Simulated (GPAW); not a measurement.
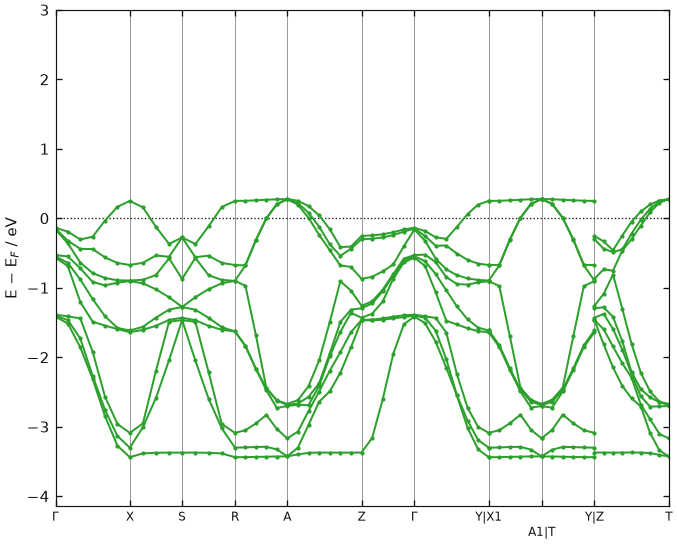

Band structure. Energies are counted from the Fermi level. The path has few k points, so lines between them are rough.

System: KZrO$_{3}$, space group Cmmm (No. 65), 5 atoms in the primitive cell.

```cif
data_structure
_symmetry_space_group_name_H-M 'Cmmm'
_symmetry_Int_Tables_number 65
_cell_length_a 5.9639
_cell_length_b 6.0238
_cell_length_c 4.2383
_cell_angle_alpha 90.000
_cell_angle_beta 90.000
_cell_angle_gamma 90.000
_cell_volume 152.26
loop_
_atom_site_label
_atom_site_type_symbol
_atom_site_symmetry_multiplicity
_atom_site_Wyckoff_symbol
_atom_site_fract_x
_atom_site_fract_y
_atom_site_fract_z
_atom_site_occupancy
Zr1 Zr 2 c 0.00000 0.50000 0.50000 1
K1 K 2 a 0.00000 0.00000 0.00000 1
O1 O 4 f 0.75000 0.25000 0.50000 1
O2 O 2 b 0.00000 0.50000 0.00000 1
```

GPAW; PBEsol, PAW data sets generated in the run's folder for this functional, no spin polarisation, no spin-orbit coupling, 6×6×6 k mesh, 800 eV cutoff, Fermi-Dirac smearing of 0.05 eV.

Question: Does this material conduct, going by its bands?

Answer: A metal: bands cross the Fermi level along this path.

Question: Which levels at A lie nearest to the Fermi level?

Answer: At A the nearest levels lie 2.67 eV below and 0.28 eV above the Fermi level.

An odd number of electrons without spin polarisation forces a metal. The k mesh is thin for a metal, so its Fermi level is uncertain. The cell is under a strain of +1 % (shear xy). The cell is at −7 GPa in this functional. The cell comes from a database of computed structures, and whether it is the stable form of this composition wasn't checked. Bands are joined in order of energy, so crossings between the computed points show as kinks or gaps. In reduced coordinates of the cell that was run, X is (0.495, −0.495, 0), S is (0, −0.5, 0), R is (0, −0.5, −0.5), A is (0.495, −0.495, −0.5), Z is (0, 0, −0.5), Y is (−0.5, −0.5, 0), X1 is (−0.495, −0.505, 0), A1 is (−0.495, −0.505, −0.5) and T is (−0.5, −0.5, −0.5).

Time and hardware: the PBEsol band structure behind this (5 atoms in its input) took 3.6 min on one thread of Arm Neoverse V2. The host was shared with other jobs, which can slow a run.
